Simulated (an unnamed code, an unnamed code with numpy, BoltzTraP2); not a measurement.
## NaLaS2: deformation potentials from strained cells

What does a small strain do to the gap and valleys of NaLaS2? The cell was relaxed beforehand at this level; its volume lies 6.1 % under that of the starting entry.

Program: the unnamed code. Level of theory: DFT LDA, scalar-relativistic, plane waves, PAW. Results are calculated unless marked as measured.

## Step 1: The starting structure

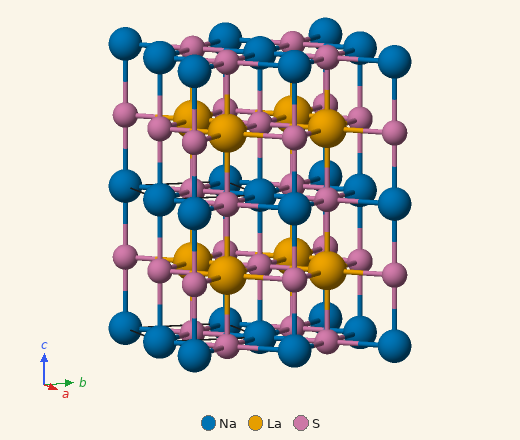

The starting structure, seen slightly off an axis (sodium blue, lanthanum orange, sulfur pink). 2×2×2 cells are drawn. Some periodic images of atoms are drawn too.

## Step 2: Tight relaxation

The runs that follow take small differences, which need a base closer to rest than an ordinary relaxation gives.

Input file input.yaml:

```yaml
crystal:
  lattice:
    - [4.1042604537, 0.0, 0.0]
    - [0.0, 4.1042604537, 0.0]
    - [0.0, 0.0, 5.5641744743]
  atoms:
    - { symbol: Na, position: [0.0, 0.0, 0.0] }
    - { symbol: La, position: [0.5, 0.5, 0.5] }
    - { symbol: S, position: [0.0, 0.0, 0.5] }
    - { symbol: S, position: [0.5, 0.5, 0.0] }
kpoints:
  mp_grid: { grid: [10, 10, 6] }
hamiltonian:
  xc: lda
scf:
  occupations: { method: fixed }
output:
  forces: true
  stress: true
  eigenvalues: true
relax:
  adjacent_minimum: "off"
  f_tol: 0.001
  max_steps: 60
  cell: { stress_tol: 0.01 }
```

Started as:

```bash
dft run input.yaml --threads 2 --pin off --max-ram 5120MiB --backend cpu --events-out ev --progress --plain --runs-dir out
```

Numbers of over 12 decimals in the logs are rounded to 6 here.

Output:

```text
Engine: dft, aarch64-unknown-linux-gnu
Pseudopotentials: kind: paw
Pseudopotential: Na, paw, valence charge 9, recommended cutoff 420 eV (normal), Na.paw
Pseudopotential: La, paw, valence charge 11, recommended cutoff 420 eV (normal), La.paw
Pseudopotential: S, paw, valence charge 6, recommended cutoff 420 eV (normal), S.paw
Functional definition: SPW92
  exchange = slater_x
  correlation = pw_c
[...]
F+E_penalty+E_count = -9289.02315507 eV   max|allowed force component| = 5.029e-30 eV/Å   (the final SCF, on the basis selected at the relaxed cell)
  cell:  # Å, volume = 93.7761 Å³
    - [4.105266, 0, 0]
    - [0, 4.105266, 0]
    - [0, 0, 5.564289]
  atoms:
    - { symbol: Na, position: [0, 0, 0] }
    - { symbol: La, position: [0.500000, 0.500000, 0.5] }
    - { symbol: S, position: [0, 0, 0.5] }
    - { symbol: S, position: [0.500000, 0.500000, 0.0] }
[key lines of the parts left out:]
SCF converged after 5 iterations
Free energy (F): -9289.023155 eV
Fermi energy:    6.335844 eV
P = ⅓ Tr σ = -0.0006 GPa (-0.006 kbar)
```

Run time: 15 s. Hardware: 2 threads of Arm Neoverse V2, shared host; peak memory 0.45 GiB; 29 s of CPU time.

Little changed from the start: no atom moved by 0.005 Å and no cell edge by 0.1 %.

This step gave:

```yaml
free_energy: -9289.0232 eV
pressure: -6.06e-4 GPa
energy_per_atom: -2322.2558 eV
volume_per_atom: 23.44 Å³
vbm_k: -0.5, -0.5, 0
cbm_k: 0, 0, 0
gap_on_the_ground_state_mesh: 0.5463 eV
direct_gap_on_the_ground_state_mesh: 0.5999 eV
```

## Step 3: Curvature at the band edges

The curvature is taken from levels at small steps around each extremum, in 13 directions and at two step lengths.

Input file input.yaml:

```yaml
crystal:
  lattice:
    - [4.1052658087, 0.0, 0.0]
    - [0.0, 4.1052658087, 0.0]
    - [0.0, 0.0, 5.5642892185]
  atoms:
    - { symbol: Na, position: [0.0, 0.0, 0.0] }
    - { symbol: La, position: [0.5, 0.5, 0.5] }
    - { symbol: S, position: [0.0, 0.0, 0.5] }
    - { symbol: S, position: [0.5, 0.5, 0.0] }
kpoints:
  mp_grid: { grid: [10, 10, 6] }
hamiltonian:
  xc: lda
scf:
  occupations: { method: gaussian, width: 0.01 }
  n_extra_bands: 10
output:
  eigenvalues: true
  eigenstates:
    kpoints:
      - [0.0, 0.0, 0.0]
      - [0.005226987, 0.0, 0.0]
      - [0.0, 0.005226987, 0.0]
      - [0.0, 0.0, 0.007084673]
      - [0.003696038, 0.003696038, 0.0]
      - [0.003696038, -0.003696038, 0.0]
      - [0.003696038, 0.0, 0.00500962]
      - [0.003696038, 0.0, -0.00500962]
      [... 151 more points cut here ...]
checkpoint:
  read: start.run
  write: ck
  compress: false
  write_wavefunctions: false
  write_every: 100000
```

Output:

```text
[...]
Crystal: 4 atoms, lattice volume = 93.776 Å³
Basis set: ecut = 420 eV, 1835 PW (Γ)
Bands: 26, of which v1, the nominal top of the filled ones, is band 16 counted from 1 (15 counted from 0)
Symmetry: 16 space group operations
[...]
k-points: 84 of 600
[...]
--- Band table (eV; the first three rows and the last of 84) ---
  k-point 0: bands = [... 12 lower, 5.0443, 6.2493, 6.2493, 6.2823, 6.8822, 9.4925, 9.6913, 9.7699, ... 6 higher]
  k-point 1: bands = [... 12 lower, 5.0510, 5.6612, 6.1325, 6.1325, 6.9035, 9.4746, 9.6884, 9.7112, ... 6 higher]
  k-point 2: bands = [... 12 lower, 5.0679, 5.0679, 5.9240, 5.9240, 6.9480, 9.4361, 9.6759, 9.6759, ... 6 higher]
  k-point 83: bands = [... 12 lower, 4.4534, 4.5187, 4.8882, 4.8882, 9.5039, 9.5039, 9.5644, 9.5644, ... 6 higher]
[key lines of the parts left out:]
SCF converged after 2 iterations
Free energy (F): -9289.023155 eV
Fermi energy:    6.609005 eV
```

It took 7.5 s on 2 threads; peak memory 0.44 GiB.

Numbers from this step:

- gap: 0.5463 eV
- least direct gap at the extrema: 0.5999 eV

Principal masses from central differences at 0.008 and 0.03 1/Å; none where several bands meet, where no mass tensor could be fitted or where the gap at the point is too small for a parabola. Band extrema:

```csv
band,point,k1,k2,k3,valleys in the zone,degeneracy,E - E_VBM (eV),direct gap there (eV),m1 (m_e),m2 (m_e),m3 (m_e),DOS mass of one valley (m_e),conductivity mass (m_e),non-parabolicity (1/eV)
conduction,Γ,0,0,0,1,1,0.5463,0.5999,0.307,0.307,5.82,0.82,0.449,-
valence,M,-0.5,-0.5,0,1,1,0,1.647,0.199,3.72,3.72,1.4,0.538,-
valence,X,0,-0.5,0,2,1,-0.032,2.94,0.597,1.39,10.2,2.04,1.2,-
```

The refined gap is 0.546 eV, within a few meV of the value on the ground-state mesh. Spin–orbit coupling is left out, and with these heavy atoms it can move the edges and change the masses.

## Step 4: Strained cell: uniform, +0.5 %

Uniform scaling of the cell gives the volume potentials and the stiffness against it.

The cell differs from the one that the last finished run ended in (a 4.105 → 4.126 Å, b 4.105 → 4.126 Å, c 5.564 → 5.592 Å).

Input file input.yaml:

```yaml
crystal:
  lattice:
    - [4.1257921377, 0.0, 0.0]
    - [0.0, 4.1257921377, 0.0]
    - [0.0, 0.0, 5.5921106646]
  atoms:
    - { symbol: Na, position: [0.0, 0.0, 0.0] }
    - { symbol: La, position: [0.5, 0.5, 0.5] }
    - { symbol: S, position: [0.0, 0.0, 0.5] }
    - { symbol: S, position: [0.5, 0.5, 0.0] }
kpoints:
  mp_grid: { grid: [8, 8, 6] }
hamiltonian:
  xc: lda
scf:
  occupations: { method: gaussian, width: 0.01 }
  n_extra_bands: 7
output:
  forces: true
  stress: true
  eigenvalues: true
  eigenstates: { kpoints: [[0.0, 0.0, 0.0], [0.5, 0.5, 0.0]] }
  write_potential: true
  volumetric_format: npy
```

Output:

```text
[...]
Crystal: 4 atoms, lattice volume = 95.190 Å³
Basis set: ecut = 420 eV, 1851 PW (Γ)
Bands: 23, of which v1, the nominal top of the filled ones, is band 16 counted from 1 (15 counted from 0)
[... 1 set-up line as in the run before ...]
[...]
k-points: 60 of 384
[...]
k-point 0: bands = [... 12 lower, 4.8813, 6.0987, 6.0987, 6.1036, 6.7499, 9.2676, 9.4578, 9.5835, ... 3 higher]
  k-point 1: bands = [... 12 lower, 4.8881, 5.4972, 5.9849, 5.9849, 6.7706, 9.2512, 9.4552, 9.4923, ... 3 higher]
  k-point 2: bands = [... 12 lower, 4.9049, 4.9049, 5.7813, 5.7813, 6.8137, 9.2161, 9.4484, 9.4484, ... 3 higher]
  k-point 59: bands = [... 12 lower, 4.3408, 4.3895, 4.7055, 4.7055, 9.2750, 9.2750, 9.3432, 9.3432, ... 3 higher]
[key lines of the parts left out:]
SCF converged after 7 iterations
Free energy (F): -9289.018701 eV
Fermi energy:    6.451500 eV
P = ⅓ Tr σ = -0.9868 GPa (-9.868 kbar)
```

Wall time 3.9 s (2 threads); peak memory 0.41 GiB.

From the run's Fermi level; bands 1 to 16 are filled. Levels at the listed points:

```csv
k1,k2,k3,band 14 (eV),band 15 (eV),band 16 (eV),band 17 (eV),band 18 (eV),band 19 (eV)
0,0,0,-0.3528,-0.3528,-0.3479,0.2984,2.816,3.006
0.5,0.5,0,-1.138,-1.138,-0.3045,1.392,1.392,2.822
```

The pressure is -0.99 GPa.

The run ends at a pressure of -0.99 GPa.

## Step 5: Strained cell: uniform, -0.5 %

The opposite sign, so that central differences cancel the even orders.

The cell differs from the one that the last finished run ended in (a 4.126 → 4.085 Å, b 4.126 → 4.085 Å, c 5.592 → 5.536 Å).

Changes to input.yaml since step 4:

```diff
@@ -2,5 +2,5 @@
   lattice:
-    - [4.1257921377, 0.0, 0.0]
-    - [0.0, 4.1257921377, 0.0]
-    - [0.0, 0.0, 5.5921106646]
+    - [4.0847394796, 0.0, 0.0]
+    - [0.0, 4.0847394796, 0.0]
+    - [0.0, 0.0, 5.5364677724]
   atoms:
```

Output:

```text
[...]
Crystal: 4 atoms, lattice volume = 92.376 Å³
Basis set: ecut = 420 eV, 1819 PW (Γ)
Bands: 23, of which v1, the nominal top of the filled ones, is band 16 counted from 1 (15 counted from 0)
[... 1 set-up line as in the run before ...]
[...]
k-points: 60 of 384
[...]
k-point 0: bands = [... 12 lower, 5.2115, 6.4029, 6.4029, 6.4655, 7.0165, 9.7211, 9.9290, 9.9593, ... 3 higher]
  k-point 1: bands = [... 12 lower, 5.2182, 5.8293, 6.2831, 6.2831, 7.0385, 9.7015, 9.9250, 9.9313, ... 3 higher]
  k-point 2: bands = [... 12 lower, 5.2350, 5.2350, 6.0695, 6.0695, 7.0843, 9.6593, 9.9069, 9.9069, ... 3 higher]
  k-point 59: bands = [... 12 lower, 4.5682, 4.6506, 5.0765, 5.0765, 9.7367, 9.7367, 9.7888, 9.7888, ... 3 higher]
[key lines of the parts left out:]
SCF converged after 7 iterations
Free energy (F): -9289.018556 eV
Fermi energy:    6.773022 eV
P = ⅓ Tr σ = 1.0581 GPa (10.581 kbar)
```

It took 3.8 s on 2 threads; peak memory 0.41 GiB.

From the run's Fermi level; bands 1 to 16 are filled. Levels at the listed points:

```csv
k1,k2,k3,band 14 (eV),band 15 (eV),band 16 (eV),band 17 (eV),band 18 (eV),band 19 (eV)
0,0,0,-0.3701,-0.3701,-0.3075,0.2435,2.948,3.156
0.5,0.5,0,-1.151,-1.151,-0.2435,1.351,1.351,2.962
```

The pressure is 1.06 GPa.

The run ends at a pressure of 1.06 GPa.

## Step 6: Strained cell: along x, +0.5 %

A stretch along x gives the potentials and stresses for that axis.

The cell differs from the one that the last finished run ended in (a 4.085 → 4.126 Å, b 4.085 → 4.105 Å, c 5.536 → 5.564 Å).

Changes to input.yaml since step 5:

```diff
@@ -2,5 +2,5 @@
   lattice:
-    - [4.0847394796, 0.0, 0.0]
-    - [0.0, 4.0847394796, 0.0]
-    - [0.0, 0.0, 5.5364677724]
+    - [4.1257921377, 0.0, 0.0]
+    - [0.0, 4.1052658087, 0.0]
+    - [0.0, 0.0, 5.5642892185]
   atoms:
```

Output:

```text
[...]
Crystal: 4 atoms, lattice volume = 94.245 Å³
Basis set: ecut = 420 eV, 1843 PW (Γ)
Bands: 23, of which v1, the nominal top of the filled ones, is band 16 counted from 1 (15 counted from 0)
Symmetry: 8 space group operations
[...]
k-points: 100 of 384
[...]
k-point 0: bands = [... 12 lower, 5.0032, 6.1764, 6.2024, 6.2277, 6.8486, 9.4247, 9.6199, 9.7123, ... 3 higher]
  k-point 1: bands = [... 12 lower, 5.0100, 5.6083, 6.0586, 6.0860, 6.8702, 9.4070, 9.6170, 9.6367, ... 3 higher]
  k-point 2: bands = [... 12 lower, 5.0097, 5.0270, 5.8481, 5.8779, 6.9151, 9.3691, 9.6034, 9.6066, ... 3 higher]
  k-point 99: bands = [... 12 lower, 4.4145, 4.4783, 4.8234, 4.8345, 9.4305, 9.4385, 9.4949, 9.4975, ... 3 higher]
[key lines of the parts left out:]
SCF converged after 7 iterations
Free energy (F): -9289.022334 eV
Fermi energy:    6.562686 eV
P = ⅓ Tr σ = -0.3032 GPa (-3.032 kbar)
```

Wall time 6.1 s (2 threads); peak memory 0.47 GiB.

From the run's Fermi level; bands 1 to 16 are filled. Levels at the listed points:

```csv
k1,k2,k3,band 14 (eV),band 15 (eV),band 16 (eV),band 17 (eV),band 18 (eV),band 19 (eV)
0,0,0,-0.3863,-0.3603,-0.335,0.2859,2.862,3.057
0.5,0.5,0,-1.151,-1.146,-0.2859,1.368,1.389,2.867
```

At this level the gap is 0.57 eV on the k-mesh of the self-consistent run, which can miss the band edges.

## Step 7: Strained cell: along x, -0.5 %

The opposite sign, so that central differences cancel the even orders.

The cell differs from the one that the last finished run ended in (a 4.126 → 4.085 Å).

Changes to input.yaml since step 6:

```diff
@@ -2,3 +2,3 @@
   lattice:
-    - [4.1257921377, 0.0, 0.0]
+    - [4.0847394796, 0.0, 0.0]
     - [0.0, 4.1052658087, 0.0]
```

Output:

```text
[...]
Crystal: 4 atoms, lattice volume = 93.307 Å³
Basis set: ecut = 420 eV, 1835 PW (Γ)
Bands: 23, of which v1, the nominal top of the filled ones, is band 16 counted from 1 (15 counted from 0)
[... 1 set-up line as in the run before ...]
[...]
k-points: 100 of 384
[...]
k-point 0: bands = [... 12 lower, 5.1046, 6.2965, 6.3233, 6.3372, 6.9157, 9.5608, 9.7634, 9.8285, ... 3 higher]
  k-point 1: bands = [... 12 lower, 5.1111, 5.7144, 6.1794, 6.2076, 6.9369, 9.5426, 9.7603, 9.7753, ... 3 higher]
  k-point 2: bands = [... 12 lower, 5.1100, 5.1272, 5.9704, 6.0011, 6.9808, 9.5036, 9.7457, 9.7492, ... 3 higher]
  k-point 99: bands = [... 12 lower, 4.5076, 4.5597, 4.9428, 4.9544, 9.5697, 9.5780, 9.6318, 9.6345, ... 3 higher]
[key lines of the parts left out:]
SCF converged after 7 iterations
Free energy (F): -9289.022316 eV
Fermi energy:    6.655571 eV
P = ⅓ Tr σ = 0.3121 GPa (3.121 kbar)
```

It took 6.1 s on 2 threads; peak memory 0.46 GiB.

From the run's Fermi level; bands 1 to 16 are filled. Levels at the listed points:

```csv
k1,k2,k3,band 14 (eV),band 15 (eV),band 16 (eV),band 17 (eV),band 18 (eV),band 19 (eV)
0,0,0,-0.359,-0.3322,-0.3183,0.2601,2.905,3.108
0.5,0.5,0,-1.142,-1.137,-0.2601,1.359,1.379,2.913
```

The run ends at a pressure of 0.31 GPa.

## Step 8: Strained cell: along z, +0.5 %

A stretch along z gives the potentials and stresses for that axis.

The cell differs from the one that the last finished run ended in (a 4.085 → 4.105 Å, c 5.564 → 5.592 Å).

Changes to input.yaml since step 7:

```diff
@@ -2,5 +2,5 @@
   lattice:
-    - [4.0847394796, 0.0, 0.0]
+    - [4.1052658087, 0.0, 0.0]
     - [0.0, 4.1052658087, 0.0]
-    - [0.0, 0.0, 5.5642892185]
+    - [0.0, 0.0, 5.5921106646]
   atoms:
```

Output:

```text
[...]
Crystal: 4 atoms, lattice volume = 94.245 Å³
Basis set: ecut = 420 eV, 1835 PW (Γ)
Bands: 23, of which v1, the nominal top of the filled ones, is band 16 counted from 1 (15 counted from 0)
[... 1 set-up line as in the run before ...]
[...]
k-points: 60 of 384
[...]
k-point 0: bands = [... 12 lower, 4.9809, 6.2119, 6.2179, 6.2179, 6.8161, 9.4024, 9.5997, 9.6984, ... 3 higher]
  k-point 1: bands = [... 12 lower, 4.9874, 5.6020, 6.1048, 6.1048, 6.8364, 9.3855, 9.5971, 9.6306, ... 3 higher]
  k-point 2: bands = [... 12 lower, 5.0033, 5.0033, 5.9027, 5.9027, 6.8786, 9.3495, 9.5895, 9.5895, ... 3 higher]
  k-point 59: bands = [... 12 lower, 4.4327, 4.4697, 4.8226, 4.8226, 9.4129, 9.4129, 9.4790, 9.4790, ... 3 higher]
[key lines of the parts left out:]
SCF converged after 7 iterations
Free energy (F): -9289.021651 eV
Fermi energy:    6.545857 eV
P = ⅓ Tr σ = -0.3966 GPa (-3.966 kbar)
```

Elapsed: 3.9 s, on 2 threads; peak memory 0.41 GiB.

From the run's Fermi level; bands 1 to 16 are filled. Levels at the listed points:

```csv
k1,k2,k3,band 14 (eV),band 15 (eV),band 16 (eV),band 17 (eV),band 18 (eV),band 19 (eV)
0,0,0,-0.334,-0.3279,-0.3279,0.2702,2.857,3.054
0.5,0.5,0,-1.133,-1.133,-0.2816,1.38,1.38,2.866
```

The run ends at a pressure of -0.40 GPa.

## Step 9: Strained cell: along z, -0.5 %

The opposite sign, so that central differences cancel the even orders.

The cell differs from the one that the last finished run ended in (c 5.592 → 5.536 Å).

Changes to input.yaml since step 8:

```diff
@@ -4,3 +4,3 @@
     - [0.0, 4.1052658087, 0.0]
-    - [0.0, 0.0, 5.5921106646]
+    - [0.0, 0.0, 5.5364677724]
   atoms:
```

Output:

```text
[...]
Crystal: 4 atoms, lattice volume = 93.307 Å³
Basis set: ecut = 420 eV, 1835 PW (Γ)
Bands: 23, of which v1, the nominal top of the filled ones, is band 16 counted from 1 (15 counted from 0)
[... 1 set-up line as in the run before ...]
[...]
k-points: 60 of 384
[...]
k-point 0: bands = [... 12 lower, 5.1080, 6.2811, 6.2811, 6.3546, 6.9485, 9.5837, 9.7840, 9.8419, ... 3 higher]
  k-point 1: bands = [... 12 lower, 5.1151, 5.7219, 6.1605, 6.1605, 6.9710, 9.5646, 9.7806, 9.7916, ... 3 higher]
  k-point 2: bands = [... 12 lower, 5.1328, 5.1328, 5.9455, 5.9455, 7.0177, 9.5236, 9.7631, 9.7631, ... 3 higher]
  k-point 59: bands = [... 12 lower, 4.4742, 4.5679, 4.9544, 4.9544, 9.5960, 9.5960, 9.6506, 9.6506, ... 3 higher]
[key lines of the parts left out:]
SCF converged after 7 iterations
Free energy (F): -9289.021612 eV
Fermi energy:    6.679013 eV
P = ⅓ Tr σ = 0.4166 GPa (4.166 kbar)
```

Wall time 4 s (2 threads); peak memory 0.41 GiB; 7.7 s of CPU time.

From the run's Fermi level; bands 1 to 16 are filled. Levels at the listed points:

```csv
k1,k2,k3,band 14 (eV),band 15 (eV),band 16 (eV),band 17 (eV),band 18 (eV),band 19 (eV)
0,0,0,-0.398,-0.398,-0.3244,0.2695,2.905,3.105
0.5,0.5,0,-1.161,-1.161,-0.2695,1.361,1.361,2.916
```

The run ends at a pressure of 0.42 GPa.

## Step 10: Deformation potentials

Levels of different cells share no zero. Differences between bands need none; single edges are taken against the potential at the nuclei and a deep semicore band.

This step: DFT LDA, scalar-relativistic, plane waves, PAW (unnamed code with numpy post-processing).

This step gave:

* modulus for uniform scaling (Voigt): 68.2 GPa
* conduction volume potential: 2.824 eV, from the deepest semicore band
* valence volume potential: -1.039 eV, from the deepest semicore band
* longitudinal constants: 107.9, 107.9, 202.8 GPa, along x, y and z of the run's Cartesian frame, ions relaxed
* effective acoustic potentials: 4.82, 3.33 eV, electrons and holes, as the scattering model takes them: the volume part, with a shear part where a uniaxial potential or b and d were obtained; below cubic symmetry the r.m.s. over the strain directions that were run, each counted once
* bulk modulus: 66.6 GPa
* volume deformation potential of the gap: 3.862 eV, dE_gap/dlnV
* pressure coefficient of the gap: -62.7 meV/GPa

Central differences at +-0.005; hydro per unit volume strain; mean over a degenerate set; potential at the nuclei: smooth potential under a Gaussian of 0.2 Å, mean over atoms; neither reference gives absolute potentials. Deformation, by row:

```csv
strain,band,point,kx (Å⁻¹),ky (Å⁻¹),kz (Å⁻¹),"dE/d(strain), from the electrostatic potential at the nuclei (eV)",the same from the deepest semicore band (eV),lowest branch less the mean (eV),highest branch less the mean (eV)
hydro,conduction,Γ,0,0,0,3.489,2.824,-,-
hydro,valence,M,-0.765,-0.765,0,-0.373,-1.039,-,-
xx,conduction,Γ,0,0,0,5.378,5.92,-,-
xx,valence,M,-0.765,-0.765,0,0.225,0.767,-,-
zz,conduction,Γ,0,0,0,-0.288,-3.371,-,-
zz,valence,M,-0.765,-0.765,0,-1.568,-4.651,-,-
```

One per cent more volume, by uniform scaling, moves the gap of 0.55 eV by +39 meV.

## Step 11: What came out

| Quantity | Value |
| --- | --- |
| modulus for uniform scaling (Voigt) | 68.2 GPa |
| conduction volume potential | 2.824 eV, from the deepest semicore band |
| valence volume potential | -1.039 eV, from the deepest semicore band |
| longitudinal constants | 107.9, 107.9, 202.8 GPa, along x, y and z of the run's Cartesian frame, ions relaxed |
| effective acoustic potentials | 4.82, 3.33 eV, electrons and holes, as the scattering model takes them: the volume part, with a shear part where a uniaxial potential or b and d were obtained; below cubic symmetry the r.m.s. over the strain directions that were run, each counted once |
| bulk modulus | 66.6 GPa |
| volume deformation potential of the gap | 3.862 eV, dE_gap/dlnV |
| pressure coefficient of the gap | -62.7 meV/GPa |

What this shows: The gap changes by 3.86 eV per unit of uniform volume strain, and by -63 meV per GPa of hydrostatic pressure. Uniform shrinking of the cell narrows the gap. Differences between bands need no reference. Shifts of a single edge depend on the reference, and neither one used here is absolute. Spin–orbit coupling is left out, which can shift and split bands of the heavier elements. Below cubic symmetry pressure strains the axes unequally, so the pressure coefficient is built from the potentials along the axes and differs from −a/B.

[Launcher and loader lines and one remark on files are left out of these logs.]

[Logs are printed without paths, hosts, clocks, repeated set-up lines and the standing remarks that a program may print on its own settings, such as how far it seeks lower states.]

[Hosts, paths, dates, database ids (printed as entryN), source tags and the programs' standing remarks are cut or masked in the printed files.]
